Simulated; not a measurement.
# Sr3WN3: single points about a listed cell

A set of self-consistent runs on Sr3WN3 under random distortions, further strains and shifts, distortions that keep the symmetry, other functionals, to map its energy surface near the listed cell.

Computed with an electronic-structure code (DFT PBEsol, scalar-relativistic, plane waves, PAW, unless a step's input says otherwise).

## Step 1: The starting structure

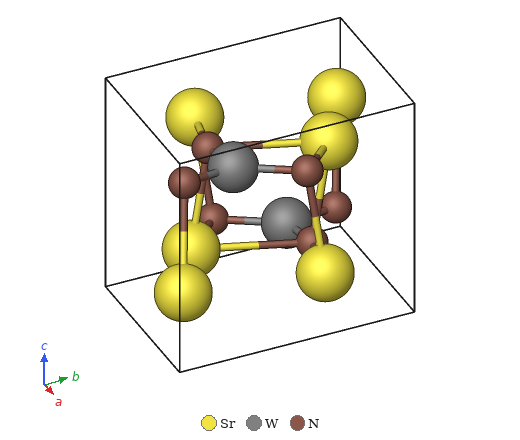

The starting structure, seen slightly off an axis (strontium yellow, tungsten grey, nitrogen brown).

Coordinates:

```
Sr W N
1.0
     7.95244    0.00000    0.00000
    -3.97622    6.88701    0.00000
     0.00000    0.00000    5.34463
Sr W N
6 2 6
Direct
  0.90425 0.65004 0.25000
  0.74580 0.09575 0.25000
  0.34996 0.25420 0.25000
  0.09575 0.34996 0.75000
  0.25420 0.90425 0.75000
  0.65004 0.74580 0.75000
  0.66667 0.33333 0.75000
  0.33333 0.66667 0.25000
  0.88387 0.58053 0.75000
  0.69666 0.11613 0.75000
  0.41947 0.30334 0.75000
  0.11613 0.41947 0.25000
  0.30334 0.88387 0.25000
  0.58053 0.69666 0.25000
```

The structure comes from the Materials Project (structure only).

## Step 2: A change within the space group

The change: strain xx, yy, zz, yz, xz, xy = -0.2, -0.2, -1.7, +0.0, +0.0, +0.0 %; atoms moved by 0.15 Å root mean square, at most 0.18 Å.

input.yaml reads:

```yaml
crystal:
  lattice:
    - [7.9367707989, 0.0, 0.0]
    - [-3.9683853995, 6.8734451359, 0.0]
    - [0.0, 0.0, 5.2539285717]
  atoms:
    - { symbol: Sr, position: [0.8984560378, 0.62984257, 0.25] }
    - { symbol: Sr, position: [0.7313865322, 0.1015439622, 0.25] }
    - { symbol: Sr, position: [0.37015743, 0.2686134678, 0.25] }
    - { symbol: Sr, position: [0.1015439622, 0.37015743, 0.75] }
    - { symbol: Sr, position: [0.2686134678, 0.8984560378, 0.75] }
    - { symbol: Sr, position: [0.62984257, 0.7313865322, 0.75] }
    - { symbol: W, position: [0.6666666667, 0.3333333333, 0.75] }
    - { symbol: W, position: [0.3333333333, 0.6666666667, 0.25] }
    - { symbol: "N", position: [0.906654983, 0.5811468762, 0.75] }
    - { symbol: "N", position: [0.6744918932, 0.093345017, 0.75] }
    - { symbol: "N", position: [0.4188531238, 0.3255081068, 0.75] }
    - { symbol: "N", position: [0.093345017, 0.4188531238, 0.25] }
    - { symbol: "N", position: [0.3255081068, 0.906654983, 0.25] }
    - { symbol: "N", position: [0.5811468762, 0.6744918932, 0.25] }
basis:
  ecutwfc: 420
kpoints:
  mp_grid: { grid: [6, 6, 8] }
hamiltonian:
  xc: pbesol
scf:
  occupations: { method: gaussian, width: 0.1 }
output:
  forces: true
  stress: true
  eigenvalues: true
  populations: true
```

The program printed (excerpt; [...] marks lines left out):

```text
Warning: RAYON_NUM_THREADS=2 ignored (pool sized by the plan → 2); use --threads N
[...]
Pseudopotentials: kind: paw
Pseudopotential: Sr, paw, valence charge 10, recommended cutoff 420 eV (normal), Sr.paw
Pseudopotential: W, paw, valence charge 14, recommended cutoff 420 eV (normal), W.paw
Pseudopotential: N, paw, valence charge 5, recommended cutoff 420 eV (normal), N.paw
Functional definition: PBEsol
[...]
Crystal: 14 atoms, lattice volume = 286.617 Å³
Basis set: ecut = 420 eV, 5567 PW (Γ), exchange–correlation on 108×108×72 points (8 copies of the dense FFT grid, shifted against one another)
Bands: 73, of which v1, the nominal top of the filled ones, is band 59 counted from 1 (58 counted from 0)
Symmetry: 12 space group operations
Space group: P63/m (ITA 176), of the structure as read, at distance tolerance 6.6e-5 Å
k-points: 40 of 288
[...]
SCF iter   1: F=—  HF=-43748.861310 eV  |F-HF|=—  |Δ(HF+E_count)|=         —  Δρ=1.61e-2  dr2=1.51e0  ethr=1.77e-3  ⟨swp⟩=10.7  Hψ=16116  notcnv=0
[...]
SCF iter   8: F=-43748.532481 eV  HF=-43748.532481 eV  |F-HF|=3.44e-8  |Δ(HF+E_count)|=   1.71e-9  Δρ=4.78e-6  dr2=9.34e-8  ethr=8.47e-11  ⟨swp⟩=16.1  Hψ=15666  notcnv=0
[...]
SCF converged after 8 iterations
Free energy (F): -43748.532481 eV
[...]
E sigma→0 (E₀):  -43748.516218 eV
Entropy (-TS):   -0.032526 eV (-2.323 meV/atom)
Fermi energy:    9.917680 eV
[...]
--- Forces (eV/Å), atoms counted from 1 ---
  atom   1  Sr     0.12155500     0.47500854     0.00000000
  atom   2  Sr     0.35059196    -0.34277399     0.00000000
  atom   3  Sr    -0.47214696    -0.13223455     0.00000000
  atom   4  Sr    -0.12155500    -0.47500854     0.00000000
  atom   5  Sr    -0.35059196     0.34277399     0.00000000
  atom   6  Sr     0.47214696     0.13223455     0.00000000
  atom   7  W      0.00000000     0.00000000     0.00000000
  atom   8  W     -0.00000000    -0.00000000     0.00000000
[...]
--- Stress (GPa, compression-positive) ---
       -7.796911      -0.000000       0.000000
        0.000000      -7.796911      -0.000000
        0.000000      -0.000000       1.709769
  P = ⅓ Tr σ = -4.6280 GPa (-46.280 kbar)
--- Band table (eV; the first three rows and the last of 40) ---
[...]
--- Löwdin populations: 14 sites ---
  site symbol       q [e]
     0     Sr      8.5029
     1     Sr      8.5029
     2     Sr      8.5029
     3     Sr      8.5029
     4     Sr      8.5029
     5     Sr      8.5029
     6      W     13.6480
     7      W     13.6480
     8      N      6.1935
     9      N      6.1935
    10      N      6.1935
    11      N      6.1935
    12      N      6.1935
    13      N      6.1935
  spilling = 0.021402 (of n_electrons = 118.000000)
```

Run time: 66 s. Hardware: 2 threads of an Arm CPU, shared host; peak memory 0.99 GiB.

Per atom:

```tsv
atom	Löwdin electrons
Sr1	8.50
Sr2	8.50
Sr3	8.50
Sr4	8.50
Sr5	8.50
Sr6	8.50
W7	13.65
W8	13.65
N9	6.19
N10	6.19
N11	6.19
N12	6.19
N13	6.19
N14	6.19
```

The Löwdin counts miss 2.53 of the 118 electrons, which the atomic orbitals do not span, so they are no charges.

## Step 3: A change within a subgroup

The change: strain xx, yy, zz, yz, xz, xy = -1.6, -1.6, -0.1, +0.0, +0.0, +0.0 %; atoms moved by 0.06 Å root mean square, at most 0.06 Å.

input.yaml reads:

```yaml
crystal:
  lattice:
    - [7.8286971787, 0.0, 0.0]
    - [-3.9143485894, 6.7798506353, 0.0]
    - [0.0, 0.0, 5.3416338989]
  atoms:
    - { symbol: Sr, position: [0.8981126136, 0.6525359329, 0.2532530562] }
    - { symbol: Sr, position: [0.7544233194, 0.1018873864, 0.2532530562] }
    - { symbol: Sr, position: [0.3474640671, 0.2455766806, 0.2532530562] }
    - { symbol: Sr, position: [0.1018873864, 0.3474640671, 0.7467469438] }
    - { symbol: Sr, position: [0.2455766806, 0.8981126136, 0.7467469438] }
    - { symbol: Sr, position: [0.6525359329, 0.7544233194, 0.7467469438] }
    - { symbol: W, position: [0.6666666667, 0.3333333333, 0.758507826] }
    - { symbol: W, position: [0.3333333333, 0.6666666667, 0.241492174] }
    - { symbol: "N", position: [0.8818084349, 0.5772099001, 0.7395220128] }
    - { symbol: "N", position: [0.6954014652, 0.1181915651, 0.7395220128] }
    - { symbol: "N", position: [0.4227900999, 0.3045985348, 0.7395220128] }
    - { symbol: "N", position: [0.1181915651, 0.4227900999, 0.2604779872] }
    - { symbol: "N", position: [0.3045985348, 0.8818084349, 0.2604779872] }
    - { symbol: "N", position: [0.5772099001, 0.6954014652, 0.2604779872] }
basis:
  ecutwfc: 420
kpoints:
  mp_grid: { grid: [6, 6, 8] }
hamiltonian:
  xc: pbesol
scf:
  occupations: { method: gaussian, width: 0.1 }
output:
  forces: true
  stress: true
  eigenvalues: true
```

The program printed:

```text
Warning: RAYON_NUM_THREADS=2 ignored (pool sized by the plan → 2); use --threads N
Engine: dft, aarch64-unknown-linux-gnu
[... 5 set-up lines as earlier in the session ...]
  exchange = pbesol_x
  correlation = pbesol_c
Crystal: 14 atoms, lattice volume = 283.520 Å³
Basis set: ecut = 420 eV, 5507 PW (Γ), exchange–correlation on 108×108×72 points (8 copies of the dense FFT grid, shifted against one another)
Bands: 73, of which v1, the nominal top of the filled ones, is band 59 counted from 1 (58 counted from 0)
Symmetry: 6 space group operations
Space group: P-3 (ITA 147), of the structure as read, at distance tolerance 6.6e-5 Å
k-points: 58 of 288
Non-local potential: Sr, projectors of the file, l = 0: 3, l = 1: 2, l = 2: 2
Non-local potential: W, projectors of the file, l = 0: 3, l = 1: 2, l = 2: 2, l = 3: 1
Non-local potential: N, projectors of the file, l = 0: 2, l = 1: 2, l = 2: 1
PAW form: soft (Blöchl's): semilocal exchange-correlation on the pseudo side does not see the compensation charge
PAW frozen core: Sr, regenerated for the run's functional, and the local potential with it (the file was generated under x = pbe(κ = 0.804, μ = 0.2195149727645171), c = pbe(β = 0.06672455060314922))
PAW frozen core: W, regenerated for the run's functional, and the local potential with it (the file was generated under x = pbe(κ = 0.804, μ = 0.2195149727645171), c = pbe(β = 0.06672455060314922))
PAW frozen core: N, regenerated for the run's functional, and the local potential with it (the file was generated under x = pbe(κ = 0.804, μ = 0.2195149727645171), c = pbe(β = 0.06672455060314922))
PAW one-centre angular grid: Sr, 110 points (default); XC on 64 Gauss nodes
PAW one-centre angular grid: W, 590 points (default); XC on 64 Gauss nodes
PAW one-centre angular grid: N, 110 points (default); XC on 64 Gauss nodes
Initial density: superposition of atomic densities (neutral atoms: chi_scale 0, normalization atom), corrected by the library's trained network
Initial wavefunctions: pseudopotential atomic-orbital guess
Functional: x = pbesol(κ = 0.804, μ = 0.12345679012345678), c = pbesol(β = 0.046)
SCF iter   1: F=—  HF=-43749.281997 eV  |F-HF|=—  |Δ(HF+E_count)|=         —  Δρ=1.28e-2  dr2=6.56e-1  ethr=1.77e-3  ⟨swp⟩=10.4  Hψ=23339  notcnv=0  defer=3
preconditioner: auto → Kerker (q_TF=auto, 2.357 Å⁻¹)  [metal: Δε(μ)=0.002 eV  Ē_g=12.584 eV  σ=0.100 eV  W_gap=0.01  n_scr=58 (ndim 8)  ℏωp=20.9 eV  f_vac=0.000  D(μ)=2.45/eV (n_scr^D=8)]
SCF iter   2: F=—  HF=-43749.176307 eV  |F-HF|=—  |Δ(HF+E_count)|=   1.06e-1  Δρ=4.43e-3  dr2=1.04e-1  ethr=5.56e-4  ⟨swp⟩=2.2  Hψ=6591  notcnv=0  defer=404
SCF iter   3: F=—  HF=-43749.164290 eV  |F-HF|=—  |Δ(HF+E_count)|=   1.20e-2  Δρ=2.59e-3  dr2=5.55e-2  ethr=8.78e-5  ⟨swp⟩=2.2  Hψ=4459  notcnv=0  defer=404
SCF iter   4: F=—  HF=-43749.154232 eV  |F-HF|=—  |Δ(HF+E_count)|=   1.01e-2  Δρ=1.61e-3  dr2=1.83e-2  ethr=4.71e-5  ⟨swp⟩=2.0  Hψ=4223  notcnv=0  defer=404
SCF iter   5: F=—  HF=-43749.149426 eV  |F-HF|=—  |Δ(HF+E_count)|=   4.81e-3  Δρ=3.43e-4  dr2=1.68e-3  ethr=1.55e-5  ⟨swp⟩=2.1  Hψ=5018  notcnv=0  defer=404
SCF iter   6: F=—  HF=-43749.148942 eV  |F-HF|=—  |Δ(HF+E_count)|=   4.84e-4  Δρ=1.07e-4  dr2=9.82e-5  ethr=1.42e-6  ⟨swp⟩=2.6  Hψ=5915  notcnv=0  defer=404
SCF iter   7: F=—  HF=-43749.149365 eV  |F-HF|=—  |Δ(HF+E_count)|=   4.23e-4  Δρ=3.39e-5  dr2=8.30e-6  ethr=8.32e-8  ⟨swp⟩=2.6  Hψ=6427  notcnv=0  defer=415
SCF iter   8: F=—  HF=-43749.149363 eV  |F-HF|=—  |Δ(HF+E_count)|=   1.57e-6  Δρ=1.16e-5  dr2=7.41e-7  ethr=7.03e-9  ⟨swp⟩=2.2  Hψ=5973  notcnv=0  defer=415
SCF iter   9: F=-43749.149363 eV  HF=-43749.149363 eV  |F-HF|=2.63e-9  |Δ(HF+E_count)|=   9.95e-8  Δρ=2.56e-6  dr2=2.23e-8  ethr=8.47e-11  ⟨swp⟩=12.1  Hψ=24083  notcnv=0
SCF 1 converged in 9 iterations: F = -43749.149363 eV  dr2 = 2.23e-8
SCF converged after 9 iterations
Free energy (F): -43749.149363 eV
Harris-Foulkes:  -43749.149363 eV  (|F-HF|=2.63e-9)
Internal energy: -43749.136416 eV  (E = F + TS)
E sigma→0 (E₀):  -43749.142889 eV
Entropy (-TS):   -0.012947 eV (-0.925 meV/atom)
Fermi energy:    10.122373 eV
--- Per-component energies (eV) ---
  E_band       = -946.251477
  E_kinetic    = 3150.733621
  E_local      = -8090.562295  (includes V_loc(G=0)·N_el)
  E_nonlocal   = 1504.629323
  E_hartree    = 2503.570840
  E_xc         = -1916.994557
  E_vxc        = -1901.398219  (∫ρ·V_xc dr)
  E_paw        = -33472.509209  (= ΣΔE_a)
  E_vpaw       = -616.795899  (= ΣTr[D̂ρ^β])
  E_aug_tail   = 0.000423  (compensation charges beyond the density's cutoff)
  E_ewald      = -7429.422825
  E_core_change = 1.418262  (= ΣΔE_core)
  E_smearing   = -0.012947  (= −TS)
  E_closure    = 0.000000  (closes the sum)
  Σ components = -43749.149363   (vs F -43749.149363, Δ=0.00e0)
--- Forces (eV/Å), atoms counted from 1 ---
  atom   1  Sr     0.16811674    -0.17443319     0.03639377
  atom   2  Sr    -0.23512194    -0.05837677     0.03639377
  atom   3  Sr     0.06700520     0.23280996     0.03639377
  atom   4  Sr    -0.16811674     0.17443319    -0.03639377
  atom   5  Sr     0.23512194     0.05837677    -0.03639377
  atom   6  Sr    -0.06700520    -0.23280996    -0.03639377
  atom   7  W      0.00000000     0.00000000    -0.11687361
  atom   8  W     -0.00000000     0.00000000     0.11687361
  atom   9  N      0.62151070     1.65946168     0.08535382
  atom  10  N      1.12638062    -1.36797489     0.08535382
  atom  11  N     -1.74789132    -0.29148678     0.08535382
  atom  12  N     -0.62151070    -1.65946168    -0.08535382
  atom  13  N     -1.12638062     1.36797489    -0.08535382
  atom  14  N      1.74789132     0.29148678    -0.08535382
  max |Σ_I F_I| component: 5.55e-17 eV/Å
--- Stress (GPa, compression-positive) ---
        4.618331      -0.000000       0.000000
        0.000000       4.618331      -0.000000
        0.000000      -0.000000      -0.751290
  P = ⅓ Tr σ = 2.8285 GPa (28.285 kbar)
--- Band table (eV; the first three rows and the last of 58) ---
  k-point 0: bands = ["-64.1893", "-64.1893", "-28.8554", "-28.8554", "-28.8547", "-28.8547", "-28.3854", "-28.3852", "-25.3613", "-25.3141", "-25.3141", "-25.2733", "-25.2733", "-25.2670", "-7.7969", "-7.6684", "-7.6520", "-7.6520", "-7.6477", "-7.6101", "-7.6101", "-7.5259", "-7.5259", "-7.3710", "-7.3618", "-7.3618", "-7.3127", "-7.3127", "-7.2487", "-7.2487", "-7.2147", "-7.2089", "-4.7154", "-4.5214", "-3.5004", "-3.5004", "-3.4963", "-3.4963", "4.9500", "4.9500", "5.2547", "5.2547", "5.4938", "5.5726", "5.6060", "5.6060", "6.0123", "6.0123", "6.7430", "6.9475", "6.9475", "7.0810", "7.0810", "7.1957", "7.4061", "7.7626", "7.7791", "7.9932", "9.9523", "10.8275", "11.3669", "11.3669", "11.4249", "11.5626", "11.5626", "11.7191", "11.7191", "12.7720", "12.7720", "12.8904", "12.8904", "13.2301", "13.2897"]
  k-point 1: bands = ["-64.1893", "-64.1893", "-28.8554", "-28.8554", "-28.8547", "-28.8547", "-28.3855", "-28.3853", "-25.3576", "-25.3126", "-25.3126", "-25.2748", "-25.2748", "-25.2703", "-7.8229", "-7.7568", "-7.7568", "-7.6650", "-7.6215", "-7.6215", "-7.6171", "-7.4827", "-7.4827", "-7.3689", "-7.3315", "-7.3315", "-7.3073", "-7.3073", "-7.2732", "-7.2308", "-7.2308", "-7.2141", "-4.6508", "-4.4875", "-3.4653", "-3.4653", "-3.4622", "-3.4622", "4.9457", "4.9457", "5.2223", "5.2223", "5.4786", "5.5517", "5.5517", "5.5806", "5.9472", "5.9472", "6.6494", "6.9471", "6.9471", "7.0684", "7.0977", "7.0977", "7.4281", "7.7927", "7.8522", "8.0189", "9.9439", "10.8328", "11.2725", "11.2725", "11.4731", "11.5554", "11.5554", "11.7794", "11.7794", "12.6579", "12.7102", "12.7102", "12.8168", "12.8168", "13.3885"]
  k-point 2: bands = ["-64.1893", "-64.1893", "-28.8552", "-28.8552", "-28.8547", "-28.8547", "-28.3858", "-28.3856", "-25.3470", "-25.3082", "-25.3082", "-25.2801", "-25.2792", "-25.2792", "-7.8583", "-7.8583", "-7.8566", "-7.7449", "-7.7449", "-7.6677", "-7.5594", "-7.3893", "-7.3771", "-7.3771", "-7.3601", "-7.3083", "-7.3083", "-7.2924", "-7.2924", "-7.2491", "-7.1957", "-7.1957", "-4.5027", "-4.4046", "-3.3839", "-3.3839", "-3.3750", "-3.3750", "4.9304", "4.9304", "5.1333", "5.1333", "5.4521", "5.4580", "5.4580", "5.6044", "5.7808", "5.7808", "6.4328", "6.8039", "6.9501", "6.9501", "7.1115", "7.1115", "7.4514", "7.7814", "8.0292", "8.1727", "9.9063", "10.8864", "11.1102", "11.1102", "11.3997", "11.3997", "11.5120", "11.7010", "11.9783", "11.9783", "12.6001", "12.6001", "12.9403", "12.9403", "13.4822"]
  k-point 57: bands = ["-64.1893", "-64.1893", "-28.8558", "-28.8551", "-28.8551", "-28.8544", "-28.3854", "-28.3854", "-25.3390", "-25.3235", "-25.3235", "-25.2786", "-25.2786", "-25.2592", "-7.8031", "-7.8031", "-7.7722", "-7.6217", "-7.6118", "-7.6118", "-7.5199", "-7.5199", "-7.5013", "-7.4239", "-7.4239", "-7.3808", "-7.3131", "-7.3131", "-7.2448", "-7.2448", "-7.2313", "-7.2154", "-4.2774", "-4.2774", "-3.6197", "-3.5455", "-3.5207", "-3.5207", "4.6449", "4.6701", "4.6701", "4.9804", "5.4944", "5.4944", "5.6260", "5.7540", "5.7540", "5.9648", "6.8000", "6.8000", "7.1959", "7.1959", "7.2861", "7.5477", "7.5477", "7.7847", "8.0245", "8.0245", "9.6149", "10.4214", "11.1005", "11.1005", "11.1411", "12.0799", "12.0799", "12.2580", "12.5516", "12.8305", "12.8305", "13.4012", "13.4941", "13.4941", "13.6206"]
```

Run time: 86 s. Hardware: 2 threads of an Arm CPU, shared host; peak memory 1.2 GiB.

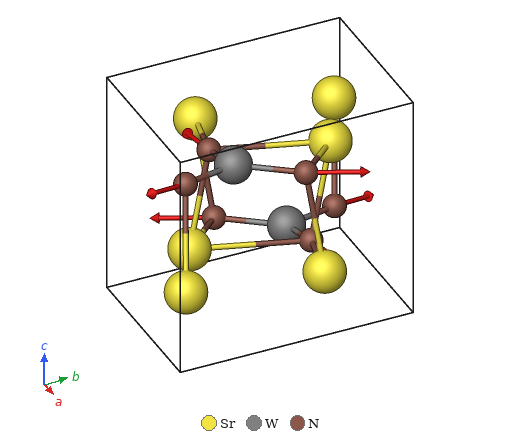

The distorted cell with the forces as red arrows; the longest stands for 1.77 eV/Å.

(Part 1 of 2 ends here.)
